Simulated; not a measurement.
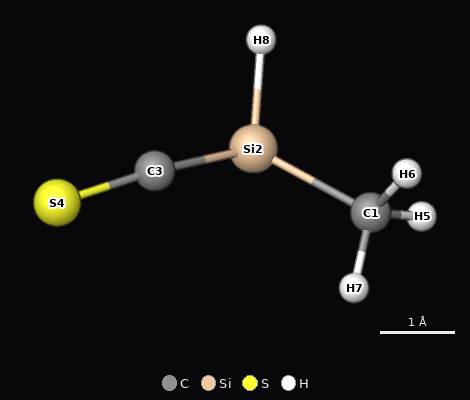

*The input geometry (ball-and-stick view, seen at a tilt; atoms are numbered from 1 in the order of the input).*

**Single-point calculation of C2H4SSi**

The run: single-point calculation of C2H4SSi. Method and program: RKS PBE-D4/def2-TZVPP.

The geometry comes from this level: PBE0-D4/def2-TZVP.

**Input**
```yaml
crystal:
  periodic: [false, false, false]
  atoms:
    - {symbol: C, position_ang: [-0.693585, 1.016574, -0.124736]}
    - {symbol: Si, position_ang: [-0.333209, -0.798919, 0.205270]}
    - {symbol: C, position_ang: [1.309754, -1.253793, -0.230058]}
    - {symbol: S, position_ang: [2.584006, -1.862740, -0.857391]}
    - {symbol: H, position_ang: [-1.772743, 1.180898, -0.143592]}
    - {symbol: H, position_ang: [-0.254738, 1.658646, 0.640703]}
    - {symbol: H, position_ang: [-0.291771, 1.300677, -1.098689]}
    - {symbol: H, position_ang: [-0.547714, -1.241345, 1.608494]}
basis:
  gaussian: {orbitals: def2-TZVPP}
hamiltonian: {xc: pbe, dispersion: d4}
```

Machine: 2 threads of Arm Neoverse V2, 23 GiB of memory available, shared host.

Run as:
```bash
dft run in.yaml --threads 2 --pin off --events-out ev --progress --plain --max-ram 4352MiB
```

**The program's output**
```
Functional definition: PBE
  name "PBE"
  cite "Perdew, Burke & Ernzerhof, Phys. Rev. Lett. 77, 3865 (1996) doi:10.1103/PhysRevLett.77.3865"
  parent pbe
  parameter kappa = 0.804
  parameter beta = 0.06672455060314922
  exchange = pbe_x(kappa = kappa, mu = beta*pi^2/3)
  correlation = pbe_c(beta = beta)
1168 factors; their error is unknown
mean field evaluation 1: about -20821.5397 eV, gradient 8.8e1 eV
mean field evaluation 2: about -20762.5894 eV, gradient 1.5e2 eV
mean field evaluation 4: about -20835.8855 eV, gradient 3.5e1 eV
mean field evaluation 8: about -20840.1581 eV, gradient 5.7e-1 eV
mean field evaluation 16: about -20840.1297 eV, gradient 9.4e-4 eV
mean field -20840.12968895 eV, -765.8606401216 hartree, gradient 7.0e-5 eV, S^2 0.000000; 1 other end points of the search recorded, 0 dependent functions left out
reference -20840.12972843 eV, -765.8606415725 hartree; 23, 23 occupied and 179, 179 virtual orbitals, 1168 factors
Total energy: -20840.31482658 eV, -765.8674438041 hartree
```

**Results in brief**

```tsv
quantity	value
outcome	converged
total energy	−20840.3148 eV
mean-field energy	−20840.1297 eV
dispersion energy	−0.1851 eV
SCF solution under orbital rotations	stable
wall time	2.4 s (CPU time 4.5 s)
peak memory	0.22 GiB
```
